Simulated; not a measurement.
# V_Br(2) in SrBr₂ by PBEsol and r²SCAN

A Br vacancy (V_Br(2)) in SrBr₂ (Pnma), in a supercell of 72 atoms, run with PBEsol and with r²SCAN, both on PBEsol geometries, the first with 2 × 2 × 2 k-points, the second with 1 × 1 × 1 k-points. Chemical potentials are those of the pure elements in each functional. For Br this is the Br-rich limit, where the defect costs the most; other conditions shift all charge states alike. Each panel has its own valence edge at zero. The table lists the levels that lie inside the gap in both.

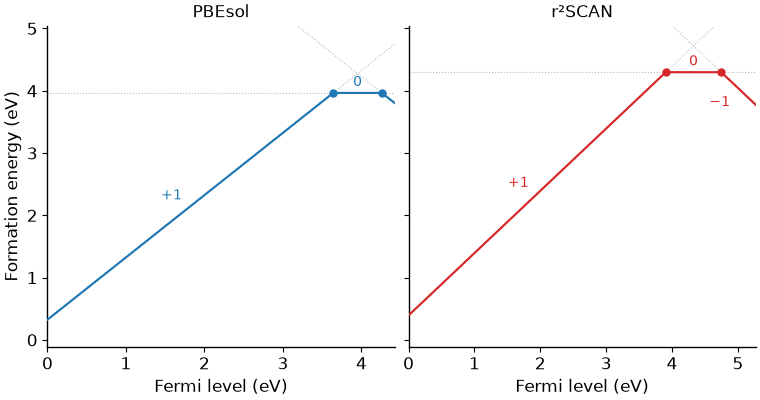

```
level above the valence edge (eV)  PBEsol  r²SCAN
                          ε(+1/0)    3.64    3.90
                          ε(0/−1)    4.26    4.75
                              gap    4.42    5.27
```

The gap opens from 4.42 eV in PBEsol to 5.27 eV in r²SCAN. Through the gap the lowest state goes +1 → 0 → −1 in both. Of the levels inside both gaps, counted from each one's valence edge, ε(0/−1) moves the most, up by 0.49 eV. Under these conditions the neutral defect costs 3.97 eV in PBEsol and 4.30 eV in r²SCAN. The k-points differ too, so differences of a tenth of an eV needn't come from the functional. Charge states from +1 to −1 were run. Levels within about 0.2 eV of a band edge can't be told from shallow ones in a cell of 72 atoms. Dotted lines continue the other charge states. Whether SrBr₂ takes this structure at room conditions isn't tested here.

Values given without a source come from calculations.

Wall times in the study that this comes from, which may hold more runs than are used here, all on 4 threads of Arm Neoverse V2, shared host:

| run | level | formula | atoms | charge | k-mesh | cutoff | runs | wall time |
| --- | --- | --- | --- | --- | --- | --- | --- | --- |
| relaxation of atoms | PBEsol | Sr24Br47 | 71 | -1 to +1 | 1×1×1 | 420 eV | 2 | 3.6 to 3.7 min each |
| relaxation of atoms | PBEsol, spin-polarised | Sr24Br47 | 71 | 0 | 1×1×1 | 420 eV | 1 | 5.2 min |
| relaxation of atoms and bands | PBEsol | SrBr2 | 12 | 0 | 1×3×2 | 420 eV | 1 | 85 s |
| SCF, from a saved state | PBEsol | Sr24Br47 | 71 | -1 to +1 | 2×2×2 | 420 eV | 2 | 4.2 to 4.3 min each |
| SCF, from a saved state | PBEsol, spin-polarised | Sr24Br47 | 71 | 0 | 2×2×2 | 420 eV | 2 | 15 to 16 min each |
| SCF and fields at the nuclei, from a saved state | PBEsol, spin-polarised | Sr24Br47 | 71 | 0 | 2×2×2 | 420 eV | 1 | 12 min |
| SCF and bands | PBEsol | SrBr2 | 12 | 0 | 2×6×4 | 420 eV | 1 | 40 s |
| place-levels (post-processing) | PBEsol | Sr24Br47 | 71 | 0 | – | – | 1 | 0.3 s |
| SCF | r2SCAN | Sr24Br47 | 71 | -1 to +1 | 1×1×1 | 500 eV | 2 | 2.2 to 2.6 min each |
| SCF and fields at the nuclei | r2SCAN, spin-polarised | Sr24Br47 | 71 | 0 | 1×1×1 | 500 eV | 1 | 6.6 min |
| SCF and bands | r2SCAN | SrBr2 | 12 | 0 | 1×3×2 | 500 eV | 1 | 2.8 min |
| place-levels (post-processing) | r2SCAN | Sr24Br47 | 71 | 0 | – | – | 1 | 0.17 s |

Each time is that of one step. Some steps read the files of earlier runs, which need not all be listed here.
